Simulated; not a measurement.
This input was run:

```
crystal:
  lattice:
    - [5.5140853216, 0.0, 0.0]
    - [-1.8380284405, 5.1987294973, 0.0]
    - [0.0, 0.0, 22.690131812]
  atoms:
    - { symbol: W, position: [0.25, 0.25, 0.35257618] }
    - { symbol: W, position: [0.25, 0.75, 0.35257618] }
    - { symbol: W, position: [0.75, 0.25, 0.35257618] }
    - { symbol: W, position: [0.75, 0.75, 0.35257618] }
    - { symbol: W, position: [0.501613338, 0.4974198775, 0.4485893407] }
    - { symbol: W, position: [0.5032740521, -0.0040739042, 0.446160426] }
    - { symbol: W, position: [-0.0013001793, 0.5005907074, 0.4487771613] }
    - { symbol: W, position: [0.0027185623, -0.0002198827, 0.4487406479] }
    - { symbol: W, position: [0.7510460894, 0.7533696461, 0.5494784669] }
    - { symbol: W, position: [0.7478654314, 0.2392874805, 0.5474201636] }
    - { symbol: W, position: [0.2561547161, 0.7495821695, 0.5466422944] }
    - { symbol: W, position: [0.2678125935, 0.2348298926, 0.5427265757] }
basis:
  ecutwfc: 420
kpoints:
  mp_grid: { grid: [4, 4, 1] }
hamiltonian:
  xc: pbe
scf:
  occupations: { method: gaussian, width: 0.1 }
output:
  forces: true
  eigenvalues: true
  write_density: true
  volumetric_format: npy
efield:
  axis: 3
  dipole_correction: true
  ramp_width: 0.04
```

Command:
```bash
dft run input.yaml --threads 4 --pin off --max-ram 10240MiB --backend cpu --events-out ev --progress --plain --runs-dir out
```

What does the potential across the slab give for the work function?

The work function is 4.88 eV at the right face and 4.79 eV at the left. The vacuum levels differ by 0.09 eV, so the slab carries a dipole along its normal. The outermost atoms are 4.5 Å apart, which leaves 18.2 Å of vacuum in a cell 22.7 Å high.

The atoms aren't at rest in this cell (largest force 1.4 eV/Å), so the relaxed material can differ. Spin-orbit coupling is left out, which matters for W.

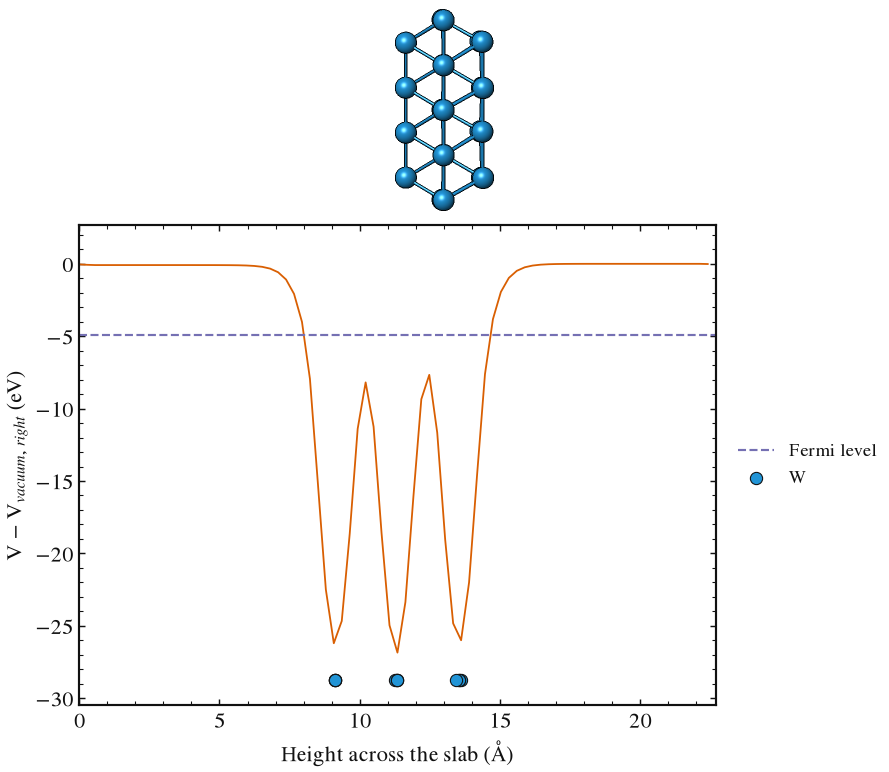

Plane-averaged electrostatic potential energy of an electron across the slab; circles at the bottom mark the heights of the atoms. The structure is drawn too.

Timing: the PBE single point behind this (12 atoms in its input) took 7 s on 4 threads of AMD EPYC 9R45 (Zen 5), with a peak memory of 1.6 GiB. The host was shared, and the program was a development build.
